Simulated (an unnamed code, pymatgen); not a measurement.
# Which functional gets the lattice constants of Ca₄IrO₆ right?

Ca₄IrO₆, trigonal, space group R3̄c (No. 167); a = 9.303 Å and c = 11.086 Å, as measured (doi:10.1107/S0108270101013282). The cell and the atoms were relaxed at zero pressure with five functionals in the unnamed code.

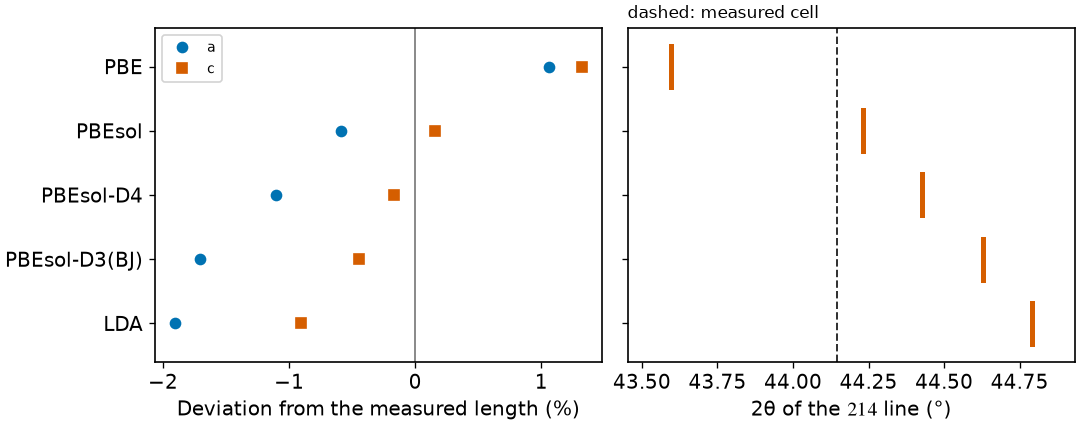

PBEsol comes closest to the measured volume (−1.0 %); LDA gives the smallest cell (−4.6 %) and PBE the largest (+3.5 %). LDA, PBEsol and PBE follow in their usual order: LDA binds most strongly, PBE least. The dispersion correction in PBEsol-D3(BJ) makes the cell's volume 2.8 % smaller than with PBEsol alone. In a powder pattern that matters: with Cu Kα₁ radiation (1.5406 Å) the (214) line stands at 44.15° for the measured cell and between 43.60° and 44.79° for the computed ones. The computed cells leave out thermal expansion and zero-point motion, which usually make a real cell slightly larger; it was measured at 293 K.

| functional | a (Å) | c (Å) | volume (%) |
| --- | --- | --- | --- |
| measured | 9.303 | 11.086 |  |
| LDA | 9.126 | 10.986 | −4.6 |
| PBEsol-D3(BJ) | 9.144 | 11.037 | −3.8 |
| PBEsol-D4 | 9.200 | 11.068 | −2.4 |
| PBEsol | 9.248 | 11.104 | −1.0 |
| PBE | 9.402 | 11.233 | +3.5 |

Wall times of the underlying runs (Ca4IrO6), all on 4 threads of Arm Neoverse V2, shared host:

| program | run | level | atoms | k-mesh | cutoff | wall time |
| --- | --- | --- | --- | --- | --- | --- |
| pymatgen | X-ray powder pattern | – | – | – | – | 1.3 s |
| unnamed code | cell relaxation | PBEsol | 22 | 4×4×4 | 420 eV | 61 s |
| unnamed code | cell relaxation | PBEsol-D3(BJ) | 22 | 4×4×4 | 420 eV | 53 s |
| unnamed code | cell relaxation | PBEsol-D4 | 22 | 4×4×4 | 420 eV | 51 s |
| unnamed code | cell relaxation | LDA | 22 | 4×4×4 | 420 eV | 52 s |
| unnamed code | cell relaxation | PBE | 22 | 4×4×4 | 420 eV | 52 s |
